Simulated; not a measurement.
# V_Na-V_Cl (−1) in a 54-atom cell of NaCl (Fm-3m), part 2 of 2

Wanted: the geometry of V_Na-V_Cl at charge −1 in NaCl (Fm-3m), and the states that it brings. We take a cell of 54 host atoms with 1 Na and 1 Cl taken out.

Plane-wave PAW DFT, PBEsol; relaxation and single points of a defect supercell at fixed charge in a uniform background.

So far: Set-up; Relaxing the atoms, PBEsol.

## 3. Single point

Level of this step: plane-wave PAW DFT, PBEsol; single point of a charged defect supercell on the structure relaxed with PBEsol; PAW set soft_1.

The relaxed structure is kept and the sampling changed to a 2×2×2 shifted mesh. This run also reports how far each state near the gap is spread, and the spin density at the nuclei.

The sampling is now a 2×2×2 shifted mesh.

File qm1_M1.point/input.yaml:

```yaml
crystal:
  checkpoint: "../qm1_M1.relax.run"
  host: checkpoint
total_charge: -1
basis:
  ecutwfc: 420
  xc_grid: 2
hamiltonian:
  xc: pbesol
  pseudopotentials: { kind: paw, paw: { folder: soft_1 }, xc_functional: pbe }
kpoints:
  mp_grid: { grid: [2, 2, 2], shift: [0.5, 0.5, 0.5] }
magnetization:
  spin_polarized: true
  initial_magnetization: 1
  spin_locking: { lock_magnetization: hard }
scf:
  occupations: { method: fermi_dirac, width: 0.01 }
  max_iter: 100
output:
  forces: true
  eigenvalues: true
  charged_corrections:
    epsilon: 2.56
    static_epsilon: 6.02
    defect_position: [0.583333, 0.583333, 0.416667]
  eigenstates: { localisation: true }
  populations: true
  efg: {}
checkpoint:
  read: "../qm1_M1.relax.run"
  write: "../qm1_M1.point.run"
  compress: false
  write_wavefunctions: false
  write_every: 100000
```

The run is started by

```bash
dft run input.yaml --threads 4 --pin off --max-ram 7536MiB --backend cpu --events-out ev --progress --plain --runs-dir out
```

Numbers of over 12 decimals in the logs are rounded to 6 here.

The program printed:

```text
[...]
crystal.checkpoint: the structure is that of <dir>, a `relax` run, at its step 4: its result, under pbesol at a charge of -1 e; 52 atoms read, 0 with a starting moment; crystal.structure_sha256 for this input is
[...]
Crystal: 52 atoms, lattice volume = 1186.628 Å³
Basis set: ecut = 420 eV, 23289 PW (Γ), exchange–correlation on 160×160×160 points (8 copies of the dense FFT grid, shifted against one another)
Bands: 261, of which v1, the nominal top of the filled ones, is band 209 counted from 1 (208 counted from 0)
Symmetry: 1 space group operations
[...]
k-points: 4 of 8 (time reversal used)
[...]
Starting moments: Σ|m| = 1 μB on 52 of 52 sites; this step starts from the density that it was given
[...]
SCF iter   7: F=-66040.860983 eV  HF=-66040.860983 eV  |F-HF|=5.49e-8  |Δ(HF+E_count)|=   3.81e-7  Δρ=4.61e-7 (↑4.54e-7 ↓4.61e-7)  dr2=2.37e-8  dr2_m=2.20e-10  M=1.000 μB ∫|m|=1.010 μB  ethr=2.40e-11  ⟨swp⟩=11.9  Hψ=10834  notcnv=0
SCF 1 converged in 7 iterations: F = -66040.860983 eV  dr2 = 2.37e-8
[...]
SCF converged after 7 iterations
Stability checked in part: among states of this total moment the steps that led to this state did not find it unstable. No probe was made; neither looks for a lower state of another moment (fixed_total_moment; see scf.lower_state_search)
Magnetization: 1.0000 μB (209.0000 up, 208.0000 down)
Absolute magnetization: 1.0105 μB (∫|ρ↑−ρ↓|, with the PAW one-centre terms)
[...]
Per-site moments (μB) at R_I (Å): [(0.000232826, 1.110931), (0.000592075, 1.152793), (0.000945409, 1.152990), [... 49 left out ...]
Free energy (F): -66040.860983 eV
[...]
Internal energy: -66040.860983 eV  (E = F + TS)
E sigma→0 (E₀):  -66040.860983 eV
Fermi energy:    5.521097 (↑ 5.834830, ↓ 3.364612) eV
[...]
--- Forces (eV/Å), atoms counted from 1 ---
  atom   1  Na    -0.00292829    -0.00125745    -0.00474694
  atom   2  Cl    -0.00017183     0.00140258    -0.00293340
  [... 18 atoms left out ...]
  atom  21  Na    -0.00541859     0.00758457    -0.00284841
  [... 9 atoms left out ...]
  atom  31  Cl    -0.00005518    -0.01002318     0.01038039
  atom  32  Na    -0.00397569     0.04179188    -0.00765638
  atom  33  Cl     0.00676274    -0.00062808     0.00607287
  atom  34  Na    -0.04594783     0.00139624    -0.00282511
  [... 8 atoms left out ...]
  atom  43  Cl    -0.00960091    -0.00009327     0.00956981
  atom  44  Na     0.04220649     0.00132826    -0.00215485
  atom  45  Cl    -0.00165404     0.00372659     0.00242639
  atom  46  Na     0.00217004    -0.04289065    -0.00148745
  [... 1 atom left out ...]
  atom  48  Na     0.00701054     0.00572445    -0.00656204
  [... 4 atoms left out ...]
  max |Σ_I F_I| component: 1.93e-5 eV/Å
--- PAW observables at the nuclei: V_zz in 10²¹ V/m², potentials from the cell's mean, atoms counted from 1 ---
  [... 40 lines on atoms farther from the defect left out ...]
  atom  21  Na V_zz =    +0.143601   η = 0.8089   by run symmetry: allowed
            electrostatic potential = -974.872102 V   contact ρ = 5895.051517 e/Å³   contact ρ_s (e/Å³): all electrons +0.011144, valence +0.010804
  [... 18 lines on atoms farther from the defect left out ...]
  atom  31  Cl V_zz =    -2.352641   η = 0.0757   by run symmetry: allowed
[...]
atom  32  Na V_zz =    +0.346073   η = 0.7542   by run symmetry: allowed
[...]
atom  33  Cl V_zz =    -2.350838   η = 0.0785   by run symmetry: allowed
[...]
atom  34  Na V_zz =    +0.339797   η = 0.7512   by run symmetry: allowed
[...]
atom  43  Cl V_zz =    -2.354681   η = 0.0761   by run symmetry: allowed
[...]
atom  44  Na V_zz =    +0.341248   η = 0.7497   by run symmetry: allowed
[...]
atom  45  Cl V_zz =    -2.356017   η = 0.0798   by run symmetry: allowed
[...]
atom  46  Na V_zz =    +0.341613   η = 0.7127   by run symmetry: allowed
[...]
atom  48  Na V_zz =    +0.144157   η = 0.7999   by run symmetry: allowed
[...]
--- Charged-cell corrections in eV (Makov–Payne, q = -1.000 e, ε = 2.560 of the electrons, 6.020 with the ions) ---
[...]
E_corr1          = +0.767273  (monopole, q²α_M/2εL)
  F Makov-Payne    = n/a  (the rows are of the electrons' constant alone; dft place-levels tells what screens the charge)
[...]
--- Band table (eV; the first three rows and the last of 8) ---
[...]
[... further k-points left out ...]
--- Löwdin populations: 52 sites ---
  site symbol       q [e]    m [muB]
     0     Na      8.3222     0.0003
     1     Cl      7.6545     0.0008
  [... 18 atoms left out ...]
    20     Na      8.3163     0.0025
  [... 9 atoms left out ...]
    30     Cl      7.6632     0.0058
    31     Na      8.3967     0.1223
    32     Cl      7.6632     0.0057
    33     Na      8.3962     0.1214
  [... 8 atoms left out ...]
    42     Cl      7.6632     0.0058
    43     Na      8.3968     0.1222
    44     Cl      7.6632     0.0057
    45     Na      8.3969     0.1225
  [... 1 atom left out ...]
    47     Na      8.3163     0.0025
  [... 4 atoms left out ...]
  spilling = 0.002902 (of n_electrons = 417.000000)
```

Run time: 3.1 min. Hardware: 4 threads of Arm Neoverse V2, shared host; peak memory 5.6 GiB.

Under PBEsol at a 2×2×2 shifted mesh the largest force component on this structure is 0.05 eV/Å.

States next to the filling edge at the first k-point, on the run's own zero (eigenstates.tsv). The participation number counts the atoms that a state is spread over, of 52; bands count from 0.

| spin | band | energy (eV) | occupation | participation | largest share on | share |
| --- | --- | --- | --- | --- | --- | --- |
| down | 202 | 0.703 | 1.00 | 21.8 | Cl43 | 0.08 |
| down | 203 | 0.715 | 1.00 | 10.6 | Cl45 | 0.15 |
| down | 204 | 0.810 | 1.00 | 8.4 | Cl31 | 0.19 |
| down | 205 | 0.902 | 1.00 | 8.0 | Cl31 | 0.23 |
| down | 206 | 0.930 | 1.00 | 6.5 | Cl45 | 0.26 |
| down | 207 | 0.931 | 1.00 | 5.2 | Cl49 | 0.39 |
| down | 208 | 5.783 | 0.00 | 25.4 | Na28 | 0.09 |
| down | 209 | 6.745 | 0.00 | 27.7 | Na28 | 0.08 |
| down | 210 | 7.380 | 0.00 | 48.1 | Na46 | 0.03 |
| down | 211 | 7.695 | 0.00 | 35.2 | Na32 | 0.06 |
| down | 212 | 7.754 | 0.00 | 42.7 | Na28 | 0.06 |
| up | 203 | 0.713 | 1.00 | 10.6 | Cl45 | 0.15 |
| up | 204 | 0.806 | 1.00 | 8.4 | Cl49 | 0.19 |
| up | 205 | 0.898 | 1.00 | 7.7 | Cl31 | 0.23 |
| up | 206 | 0.925 | 1.00 | 6.5 | Cl45 | 0.26 |
| up | 207 | 0.930 | 1.00 | 5.1 | Cl49 | 0.39 |
| up | 208 | 5.101 | 1.00 | 10.1 | Na28 | 0.16 |
| up | 209 | 6.410 | 0.00 | 47.4 | Na28 | 0.04 |
| up | 210 | 7.269 | 0.00 | 40.6 | Na34 | 0.05 |
| up | 211 | 7.516 | 0.00 | 22.1 | Na46 | 0.09 |
| up | 212 | 7.639 | 0.00 | 34.3 | Na28 | 0.08 |
| up | 213 | 7.829 | 0.00 | 45.9 | Na28 | 0.04 |

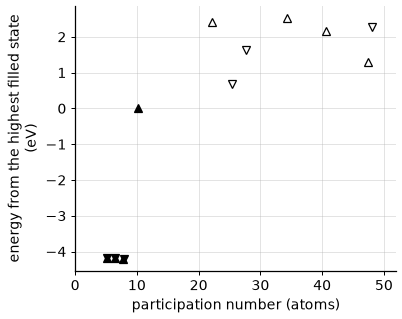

States next to the filling edge at the first k-point: energy against spread. Filled marks are occupied, open marks empty; triangles up and down are the spins.

Under PBEsol at the first k-point of a 2×2×2 shifted mesh, the highest filled state is spin up, spread over 10 of 52 atoms, and the lowest empty one, 0.68 eV above it, is spin down, spread over 25 of 52 atoms.

Valence electrons by atom (Löwdin), nearest atoms first, with the excess over far atoms of the same element, which can also hold differences between inequivalent host sites (the log counts sites from 0):

| atom | distance from the centre (Å) | electrons | excess |
| --- | --- | --- | --- |
| Na32 | 3.08 | 8.397 | 0.077 |
| Na44 | 3.09 | 8.397 | 0.077 |
| Na34 | 3.09 | 8.396 | 0.077 |
| Na46 | 3.09 | 8.397 | 0.077 |
| Cl31 | 3.21 | 7.663 | 0.008 |
| Cl43 | 3.22 | 7.663 | 0.008 |
| Cl33 | 3.22 | 7.663 | 0.008 |
| Cl45 | 3.23 | 7.663 | 0.008 |

The atoms' spheres hold 0.20 of the 1 μB, none over 0.03 μB.

Contact couplings A = (2/3) μ0 ge μB gN μN ρs / (2S h), for each element's most abundant magnetic isotope:

| atom | isotope | distance from the centre (Å) | contact spin density (e/Å³) | A (MHz) |
| --- | --- | --- | --- | --- |
| Na28 | 23Na | 4.17 | 0.677 | 118.7 |
| Na46 | 23Na | 3.09 | 0.465 | 81.5 |
| Na44 | 23Na | 3.09 | 0.464 | 81.4 |
| Na32 | 23Na | 3.08 | 0.464 | 81.4 |
| Na34 | 23Na | 3.09 | 0.459 | 80.5 |
| Cl10 | 35Cl | 5.05 | 0.441 | 28.6 |
| Cl22 | 35Cl | 5.06 | 0.440 | 28.6 |
| Cl12 | 35Cl | 5.05 | 0.433 | 28.1 |
| Cl24 | 35Cl | 5.06 | 0.432 | 28.1 |
| Cl29 | 35Cl | 4.22 | 0.343 | 22.3 |

From the caveats of place-levels on the PBEsol run of this state at a 2×2×2 shifted mesh, each cut to its opening words:

- charge −1 (1 μB): its alignment with the host at atomic sites is doubtful: the cell is too small to show whether the defect's potential has decayed: take a larger one
- charge −1 (1 μB): the far atoms show a dipole or second moment of the defect's charge, for which the correction takes or leaves out 0.21 eV: further moments aren't read, and the [...]

## 4. Summary of results

```yaml
charge: −1
total_moment: 1.00 μB, locked in the input
energy_gained_in_the_first_finished_relaxation_of_this_state_as_set_up: 0.36 eV, from the randomly displaced start
largest_displacement_from_the_ideal_sites: 0.11 Å
atoms_nearest_to_the_centre: Na 3.08, Na 3.09, Na 3.09, Na 3.09, Cl 3.21, Cl 3.22, Cl 3.22, Cl 3.23 Å
correction_by_place_levels_image_charge_and_alignment_pbesol: 0.60 eV
highest_filled_state_at_the_first_k_point: spin up, spread over 10 of 52 atoms
lowest_empty_state_at_the_first_k_point: 0.68 eV above it, spin down, spread over 25 of 52 atoms
largest_contact_hyperfine_coupling: 119 MHz (23Na, Na28)
```

**Reading.** At charge −1 the cell relaxes by 0.36 eV from its start (a figure that depends in part on that start) in its first finished relaxation; after the last one (PBEsol) atoms stand up to 0.11 Å from the ideal sites; at the first k-point the highest filled state is spread over 10 of 52 atoms and the lowest empty one lies 0.68 eV above it. place-levels (PBEsol) holds charge −1 at 1 μB, and puts (0/−1) at 4.89 eV above the valence top, with a gap of 5.01 eV. The energy fell by 0.365 eV from the randomly displaced start; against the sites as typed, Cl49 ends farthest off, by 0.11 Å, once the mean shift is taken out. Against a neutral run at the same places, place-levels reads the difference in charge as narrow (0.67 Å where it is widest against the cell, wide from 1.68 Å); the carrier so read can be that of either run. Keep in mind: PBEsol makes the gap too small and tends to spread out bound carriers.

[Logs are printed without paths, hosts, clocks, repeated set-up lines and the standing remarks that a program may print on its own settings, such as how far it seeks lower states.]

[Hosts, paths, dates, database ids (printed as entryN), source tags and the programs' standing remarks are cut or masked in the printed files.]

[A defect's name tells the site on which it was built; relaxed atoms can leave that site.]

[For some hosts the program warned that the k-mesh of the response run may be too coarse for force constants and the static dielectric constant; such warnings are not shown here.]
